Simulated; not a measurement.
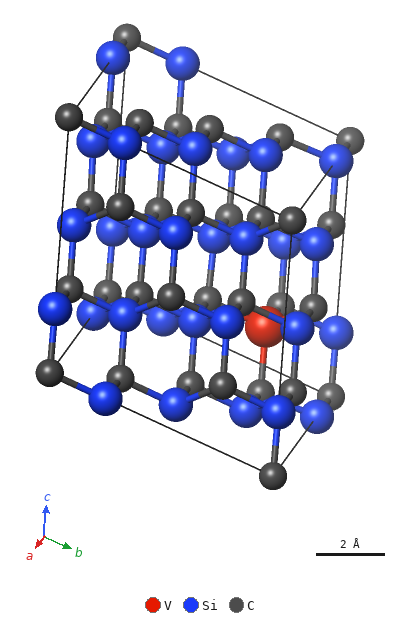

Fig. 1: The starting structure (ball-and-stick view of the cell of the calculation, seen slightly off an axis). Near neighbours in the crystal (not all of them lie inside the picture): V has 4 C at 1.97 Å; Si has 4 C at 1.89 to 1.90 Å; C has 3 Si at 1.89 Å and 1 V at 1.97 Å; C has 4 Si at 1.89 to 1.90 Å.

# Geometry relaxation of VSi15C16 (charge +1) (part 1 of 3)

- system: VSi15C16 (defect cell, 32 atoms in the cell, total charge +1)
- method: DFT PBE, scalar-relativistic, plane waves, PAW, spin-polarised

The structure derives from a Materials Project entry. It belongs to a series of runs on one base structure; here: V_Si, charge +1, atoms relaxed at the host's cell.

Input
```yaml
crystal:
  lattice:
    - [-4.3797259396, -4.3797259396, 4.3797259396]
    - [4.3797259396, -4.3797259396, -4.3797259396]
    - [4.3797259396, 4.3797259396, 4.3797259396]
  atoms:
    - { symbol: V, position: [0.25, 0.75, 0.25], spin: 2.0 }
    - { symbol: Si, position: [-0.00047431, 0.75, 0.5013054676] }
    - { symbol: Si, position: [0.5013054676, 0.49952569, 0.25] }
    - { symbol: Si, position: [0.25, 0.49952569, 0.5013054676] }
    - { symbol: Si, position: [-0.0013054676, 0.4986945324, 0.7482202224] }
    - { symbol: Si, position: [0.75, 0.75, 0.75] }
    - { symbol: Si, position: [0.5013054676, 0.75, -0.00047431] }
    - { symbol: Si, position: [-0.00047431, 0.0013054676, 0.25] }
    - { symbol: Si, position: [0.75, 0.25, 0.25] }
    - { symbol: Si, position: [0.50047431, 0.2517797776, 0.50047431] }
    - { symbol: Si, position: [0.25, 0.25, 0.75] }
    - { symbol: Si, position: [-0.0013054676, 0.2482202224, -0.0013054676] }
    - { symbol: Si, position: [0.7482202224, 0.4986945324, -0.0013054676] }
    - { symbol: Si, position: [0.7517797776, 0.00047431, 0.50047431] }
    - { symbol: Si, position: [0.50047431, 0.00047431, 0.7517797776] }
    - { symbol: Si, position: [0.25, 0.0013054676, -0.00047431] }
    - { symbol: C, position: [0.25, 0.4907133894, 0.25] }
    - { symbol: C, position: [-0.0007225264, 0.4992774736, 0.4987952786] }
    - { symbol: C, position: [0.5007225264, 0.249517805, 0.25] }
    - { symbol: C, position: [0.25, 0.249517805, 0.5007225264] }
    - { symbol: C, position: [0.0012047214, 0.250482195, 0.750482195] }
    - { symbol: C, position: [0.750482195, 0.5012047214, 0.750482195] }
    - { symbol: C, position: [0.4987952786, 0.4992774736, -0.0007225264] }
    - { symbol: C, position: [0.9907133894, 0.75, 0.25] }
    - { symbol: C, position: [0.749517805, 0.0007225264, 0.25] }
    - { symbol: C, position: [0.5092866106, 0.0092866106, 0.5092866106] }
    - { symbol: C, position: [0.25, 0.0007225264, 0.749517805] }
    - { symbol: C, position: [-0.0007225264, -0.0012047214, -0.0007225264] }
    - { symbol: C, position: [0.750482195, 0.250482195, 0.0012047214] }
    - { symbol: C, position: [0.749517805, 0.75, 0.5007225264] }
    - { symbol: C, position: [0.5007225264, 0.75, 0.749517805] }
    - { symbol: C, position: [0.25, 0.75, -0.0092866106] }
  host:
    lattice:
      - [0.0, 2.1898629698, 2.1898629698]
      - [2.1898629698, 0.0, 2.1898629698]
      - [2.1898629698, 2.1898629698, 0.0]
    atoms:
      - { symbol: Si, position: [0.25, 0.25, 0.25] }
      - { symbol: C, position: [0.0, 0.0, 0.0] }
total_charge: 1
basis:
  ecutwfc: 420
  xc_grid: 2
kpoints:
  mp_grid: { grid: [2, 2, 2], shift: [0.5, 0.5, 0.5] }
hamiltonian:
  xc: pbe
scf:
  occupations: { method: gaussian, width: 0.02 }
  lower_state_search: "off"
output:
  forces: true
  stress: false
  eigenvalues: true
  populations: true
  charged_corrections:
    defect_position: [0.25, 0.75, 0.25]
    epsilon: [[10.3875, 0.0, 0.0], [0.0, 10.3875, 0.0], [0.0, 0.0, 10.3875]]
magnetization:
  spin_polarized: true
relax:
  adjacent_minimum: "off"
  f_tol: 0.03
  max_steps: 40
```

Command:
```bash
dft run input.yaml --threads 8 --pin off --max-ram 16384MiB --backend cpu --events-out ev --progress --plain --runs-dir out
```

The program's output
```
Engine: dft, aarch64-unknown-linux-gnu
Pseudopotentials: kind: paw
Pseudopotential: V, paw, valence charge 13, recommended cutoff 420 eV (normal), V.paw
Pseudopotential: Si, paw, valence charge 4, recommended cutoff 420 eV (normal), Si.paw
Pseudopotential: C, paw, valence charge 4, recommended cutoff 420 eV (normal), C.paw
Functional definition: PBE
  parameter kappa = 0.804
  parameter beta = 0.06672455060314922
  exchange = pbe_x(kappa = kappa, mu = beta*pi^2/3)
  correlation = pbe_c(beta = beta)
Crystal: 32 atoms, lattice volume = 336.048 Å³
Basis set: ecut = 420 eV, 6603 PW (Γ), exchange–correlation on 108×108×108 points (8 copies of the dense FFT grid, shifted against one another)
Bands: 101, of which v1, the nominal top of the filled ones, is band 68 counted from 1 (67 counted from 0)
Symmetry: 24 space group operations
Space group: I-43m (ITA 217), of the structure as read, at distance tolerance 7.0e-5 Å
Magnetic group: BNS 217.78 (UNI 1580), of the structure as read, at distance tolerance 7.0e-5 Å
k-points: 2 of 8 (time reversal used)
Non-local potential: V, projectors of the file, l = 0: 3, l = 1: 2, l = 2: 3, l = 3: 1
Non-local potential: Si, projectors of the file, l = 0: 2, l = 1: 2, l = 2: 2
Non-local potential: C, projectors of the file, l = 0: 2, l = 1: 2, l = 2: 1
PAW form: soft (Blöchl's): semilocal exchange-correlation on the pseudo side does not see the compensation charge
PAW one-centre angular grid: V, 590 points (default); XC on 64 Gauss nodes
PAW one-centre angular grid: Si, 110 points (default); XC on 64 Gauss nodes
PAW one-centre angular grid: C, 110 points (default); XC on 64 Gauss nodes
Initial density: superposition of atomic densities (chi_scale 0.1, normalization cell, long waves kept (reshape's long-wave potential 0.10 eV rms))
Starting moments: Σ|m| = 2 μB on 1 of 32 sites
Initial wavefunctions: pseudopotential atomic-orbital guess
Functional: x = pbe(κ = 0.804, μ = 0.2195149727645171), c = pbe(β = 0.06672455060314922)
SCF iter   1: F=—  HF=-16507.967092 eV  |F-HF|=—  |Δ(HF+E_count)|=         —  Δρ=8.15e-2 (↑7.20e-2 ↓8.15e-2)  dr2=9.58e1  dr2_m=1.28e0  M=0.000 μB ∫|m|=1.607 μB  β_m=0.30  ethr=3.10e-3  ⟨swp⟩=6.0  Hψ=1803  notcnv=0  defer=32
preconditioner: auto → Resta (q_TF=auto, 2.346 Å⁻¹)  ε∞=4.7  [insulator: Δε(μ)=0.469 eV  Ē_g=11.883 eV  σ=0.020 eV  W_gap=1.00  n_scr=78 (ndim 8)  ℏωp=22.9 eV  f_vac=0.000  D(μ)=0.00/eV (n_scr^D=0)  ε∞_Penn≈4.7]
spin=Collinear: Resta preconditioning applied to the charge; magnetization (m = ρ↑ − ρ↓) channel mixes plain (no charge-response kernel on spin).
SCF iter   2: F=—  HF=-16488.157381 eV  |F-HF|=—  |Δ(HF+E_count)|=    1.98e1  Δρ=4.75e-2 (↑4.75e-2 ↓4.68e-2)  dr2=3.09e1  dr2_m=1.16e0  M=0.000 μB ∫|m|=1.031 μB  β_m=0.30  ethr=3.10e-3  ⟨swp⟩=3.0  Hψ=762  notcnv=0  defer=109
SCF iter   3: F=—  HF=-16479.932032 eV  |F-HF|=—  |Δ(HF+E_count)|=    8.23e0  Δρ=3.08e-2 (↑1.57e-2 ↓3.08e-2)  dr2=8.04e0  dr2_m=4.06e-1  M=0.000 μB ∫|m|=1.237 μB  β_m=0.30  ethr=3.10e-3  ⟨swp⟩=3.0  Hψ=595  notcnv=0  defer=109
SCF iter   4: F=—  HF=-16479.502901 eV  |F-HF|=—  |Δ(HF+E_count)|=   4.29e-1  Δρ=2.03e-2 (↑2.03e-2 ↓1.51e-2)  dr2=1.35e0  dr2_m=4.83e-1  M=0.000 μB ∫|m|=0.730 μB  β_m=0.30  ethr=3.10e-3  ⟨swp⟩=2.2  Hψ=497  notcnv=0  defer=106
SCF iter   5: F=—  HF=-16479.433867 eV  |F-HF|=—  |Δ(HF+E_count)|=   6.90e-2  Δρ=9.91e-3 (↑9.91e-3 ↓9.42e-3)  dr2=5.38e-2  dr2_m=2.74e-1  M=0.000 μB ∫|m|=0.645 μB  β_m=0.30  ethr=9.91e-4  ⟨swp⟩=2.0  Hψ=347  notcnv=0  defer=106
SCF iter   6: F=—  HF=-16479.484736 eV  |F-HF|=—  |Δ(HF+E_count)|=   5.09e-2  Δρ=7.74e-3 (↑7.74e-3 ↓7.45e-3)  dr2=1.35e-2  dr2_m=1.74e-1  M=0.000 μB ∫|m|=0.540 μB  β_m=0.30  ethr=3.96e-5  ⟨swp⟩=2.0  Hψ=526  notcnv=0  defer=106
SCF iter   7: F=—  HF=-16479.508655 eV  |F-HF|=—  |Δ(HF+E_count)|=   2.39e-2  Δρ=6.26e-3 (↑6.26e-3 ↓5.79e-3)  dr2=3.07e-3  dr2_m=1.11e-1  M=0.000 μB ∫|m|=0.455 μB  β_m=0.30  ethr=9.92e-6  ⟨swp⟩=2.2  Hψ=660  notcnv=0  defer=106
SCF iter   8: F=—  HF=-16479.524787 eV  |F-HF|=—  |Δ(HF+E_count)|=   1.61e-2  Δρ=5.01e-3 (↑4.58e-3 ↓5.01e-3)  dr2=1.45e-3  dr2_m=7.07e-2  M=0.000 μB ∫|m|=0.387 μB  β_m=0.30  ethr=2.26e-6  ⟨swp⟩=2.2  Hψ=576  notcnv=0  defer=106
Mixer restart at iter 8: flushing history
spin-set hold released at iteration 8 (site moments contracting): the magnetisation degrees of freedom join the quasi-Newton model from the next iteration; the mixer history was flushed
SCF iter   9: F=—  HF=-16479.534337 eV  |F-HF|=—  |Δ(HF+E_count)|=   9.55e-3  Δρ=4.08e-3 (↑4.08e-3 ↓3.72e-3)  dr2=7.06e-4  dr2_m=4.68e-2  M=0.000 μB ∫|m|=0.324 μB  β_m=0.60  ethr=1.07e-6  ⟨swp⟩=2.0  Hψ=455  notcnv=0  defer=106
SCF iter  10: F=—  HF=-16479.577064 eV  |F-HF|=—  |Δ(HF+E_count)|=   4.27e-2  Δρ=4.62e-3 (↑2.81e-3 ↓4.62e-3)  dr2=2.86e-1  dr2_m=2.57e-3  M=0.000 μB ∫|m|=0.116 μB  β_m=0.22  ethr=5.19e-7  ⟨swp⟩=3.5  Hψ=795  notcnv=0  defer=106  recentre
SCF iter  11: F=—  HF=-16479.548990 eV  |F-HF|=—  |Δ(HF+E_count)|=   2.81e-2  Δρ=1.97e-3 (↑1.97e-3 ↓1.88e-3)  dr2=5.51e-5  dr2_m=1.14e-2  M=0.000 μB ∫|m|=0.181 μB  β_m=0.58  ethr=5.19e-7  ⟨swp⟩=3.0  Hψ=818  notcnv=0  defer=106
SCF iter  12: F=—  HF=-16479.554583 eV  |F-HF|=—  |Δ(HF+E_count)|=   5.59e-3  Δρ=2.14e-4 (↑1.87e-4 ↓2.14e-4)  dr2=1.75e-5  dr2_m=1.21e-4  M=0.000 μB ∫|m|=0.033 μB  β_m=0.79  ethr=4.05e-8  ⟨swp⟩=3.0  Hψ=839  notcnv=0  defer=106
SCF iter  13: F=—  HF=-16479.554764 eV  |F-HF|=—  |Δ(HF+E_count)|=   1.82e-4  Δρ=3.39e-5 (↑3.32e-5 ↓3.39e-5)  dr2=4.41e-6  dr2_m=2.88e-6  M=0.000 μB ∫|m|=0.005 μB  β_m=0.86  ethr=1.29e-8  ⟨swp⟩=14.2  Hψ=2579  notcnv=0
iter 14 did not close the SCF: its close was put off for a magnetic moment that had not settled (scf_convergence_deferred on its scf_iter line)
SCF iter  14: F=-16479.554767 eV  HF=-16479.554768 eV  |F-HF|=6.37e-7  |Δ(HF+E_count)|=   3.55e-6  Δρ=1.05e-5 (↑1.05e-5 ↓5.77e-6)  dr2=8.69e-7  dr2_m=6.43e-8  M=0.000 μB ∫|m|=0.001 μB  β_m=0.77  ethr=3.24e-9  ⟨swp⟩=3.8  Hψ=1322  notcnv=0
SCF iter  15: F=-16479.554768 eV  HF=-16479.554768 eV  |F-HF|=2.70e-8  |Δ(HF+E_count)|=   8.27e-8  Δρ=2.44e-6 (↑2.25e-6 ↓2.44e-6)  dr2=5.82e-9  dr2_m=1.56e-8  M=0.000 μB ∫|m|=0.000 μB  ethr=6.39e-10  ⟨swp⟩=1.0  Hψ=939  notcnv=0
WARN: the starting moments were not kept: the SCF closed with an absolute magnetisation of 3.1e-4 μB, where they sum to 2 μB in size (1 site). That is at most 0.1 of that sum. Measured as dr2_m measures the in/out step, that magnetisation stands 3.0e-9 eV from none, at or under the dr2_threshold of 2.3e-5 eV: it is no larger than a step whose dr2_m would equal this threshold. The system may hold no moment; this SCF shows only that its start led to no more than that. To try another start: raise the starting moments (crystal.atoms[].spin, magnetization.per_species, magnetization.initial_magnetization, or on a non-collinear deck that types none of these the spinor_matrix: blocks that start its atoms; where the total moment is fixed, keep their sum and leave initial_magnetization as it is; typed ones take the place of any that the run laid by itself, positive ones on a crystal's lanthanoids without a Hubbard term where scf.initial_density.shell_occupations: [] is typed) or, if the notice of its spin-set hold's release reads "site moments contracting" or "site moments show no strong build", lengthen the hold (scf.mixing.spin_hold: { on: { confirm: 4 } }). Each may lead to a state that holds a moment. A second SCF, from the converged charge density, with the starting moments and any scf.initial_density.shell_occupations laid on it anew, would have followed, and was not run: the deck does not ask for one (magnetization.retry_lost_moments is false, the default). To let it run, set magnetization.retry_lost_moments: true and run the deck again, where that key's refused combinations let it; where memory then withholds it, that run's warning says so.
SCF 1 converged in 15 iterations: F = -16479.554768 eV  dr2 = 5.82e-9
  greatest PAW one-centre occupation: 1.000 electrons in one spin orbital (limit 2), on the V atom at site 0 (counted from 0), in its partial waves of l = 0
relax step   1: F+E_penalty+E_count = -16479.55476799 eV  Δ(F+E_penalty+E_count) = +0.000e0 eV  max|allowed force component| = 5.691e-1 eV/Å  Δτ_max = 0.0000 Å  (15 SCF iters, dr2 threshold 2.25e-5 eV, accepted)
Initial density: handed on by an earlier stage of this run
Starting moments: Σ|m| = 2 μB on 1 of 32 sites; this step starts from the density that it was given
Initial wavefunctions: those handed on with the density
iter 1 solved again at ethr=1.61e-4 eV; its pass at ethr=3.10e-3 eV (dr2=2.20e-1 eV) is discarded
SCF iter   1: F=—  HF=-16479.674019 eV  |F-HF|=—  |Δ(HF+E_count)|=         —  Δρ=2.73e-3 (↑2.73e-3 ↓2.73e-3)  dr2=2.21e-1  dr2_m=1.54e-8  M=0.000 μB ∫|m|=0.000 μB  β_m=0.30  ethr=1.61e-4  ⟨swp⟩=1.0  Hψ=990  notcnv=0  defer=106
preconditioner: auto → Resta (q_TF=auto, 2.346 Å⁻¹)  ε∞=5.2  [insulator: Δε(μ)=1.569 eV  Ē_g=11.203 eV  σ=0.020 eV  W_gap=1.00  n_scr=78 (ndim 8)  ℏωp=22.9 eV  f_vac=0.000  D(μ)=0.00/eV (n_scr^D=0)  ε∞_Penn≈5.2]
spin=Collinear: Resta preconditioning applied to the charge; magnetization (m = ρ↑ − ρ↓) channel mixes plain (no charge-response kernel on spin).
SCF iter   2: F=—  HF=-16479.658948 eV  |F-HF|=—  |Δ(HF+E_count)|=   1.51e-2  Δρ=2.29e-3 (↑2.29e-3 ↓2.29e-3)  dr2=6.98e-2  dr2_m=9.95e-9  M=0.000 μB ∫|m|=0.000 μB  β_m=0.25  ethr=1.61e-4  ⟨swp⟩=2.0  Hψ=372  notcnv=0  defer=106
SCF iter   3: F=—  HF=-16479.651293 eV  |F-HF|=—  |Δ(HF+E_count)|=   7.66e-3  Δρ=7.74e-4 (↑7.74e-4 ↓7.74e-4)  dr2=1.08e-2  dr2_m=7.81e-9  M=0.000 μB ∫|m|=0.000 μB  β_m=0.44  ethr=5.14e-5  ⟨swp⟩=2.0  Hψ=446  notcnv=0  defer=106
SCF iter   4: F=—  HF=-16479.647640 eV  |F-HF|=—  |Δ(HF+E_count)|=   3.65e-3  Δρ=1.23e-4 (↑1.23e-4 ↓1.22e-4)  dr2=2.48e-4  dr2_m=1.09e-9  M=0.000 μB ∫|m|=0.000 μB  β_m=0.55  ethr=7.95e-6  ⟨swp⟩=2.0  Hψ=698  notcnv=0  defer=106
SCF iter   5: F=—  HF=-16479.647601 eV  |F-HF|=—  |Δ(HF+E_count)|=   3.88e-5  Δρ=4.80e-5 (↑4.78e-5 ↓4.80e-5)  dr2=2.64e-5  dr2_m=2.44e-10  M=0.000 μB ∫|m|=0.000 μB  β_m=0.60  ethr=1.83e-7  ⟨swp⟩=2.0  Hψ=488  notcnv=0  defer=106
SCF iter   6: F=-16479.647601 eV  HF=-16479.647603 eV  |F-HF|=1.53e-6  |Δ(HF+E_count)|=   1.20e-6  Δρ=1.73e-5 (↑1.72e-5 ↓1.73e-5)  dr2=3.70e-6  dr2_m=3.05e-11  M=0.000 μB ∫|m|=0.000 μB  ethr=1.49e-8  ⟨swp⟩=10.5  Hψ=1890  notcnv=0
the starting moments were not kept: the SCF closed with an absolute magnetisation of 1.4e-5 μB, where they sum to 2 μB in size (1 site). That is at most 0.1 of that sum. Measured as dr2_m measures the in/out step, that magnetisation stands 5.3e-12 eV from none, at or under the dr2_threshold of 2.0e-5 eV: it is no larger than a step whose dr2_m would equal this threshold.
SCF 2 converged in 6 iterations: F = -16479.647601 eV  dr2 = 3.70e-6
relax step   2: F+E_penalty+E_count = -16479.64760115 eV  Δ(F+E_penalty+E_count) = -9.283e-2 eV  max|allowed force component| = 2.700e-1 eV/Å  Δτ_max = 0.0219 Å  (6 SCF iters, dr2 threshold 2.02e-5 eV, accepted)
```

Time and hardware: the PBE relaxation behind this (32 atoms in its input) took 13 s of wall time on 8 threads of Arm Neoverse V2, with a peak memory of 1 GiB. The machine was shared, so the time is rough. The program was a development build.
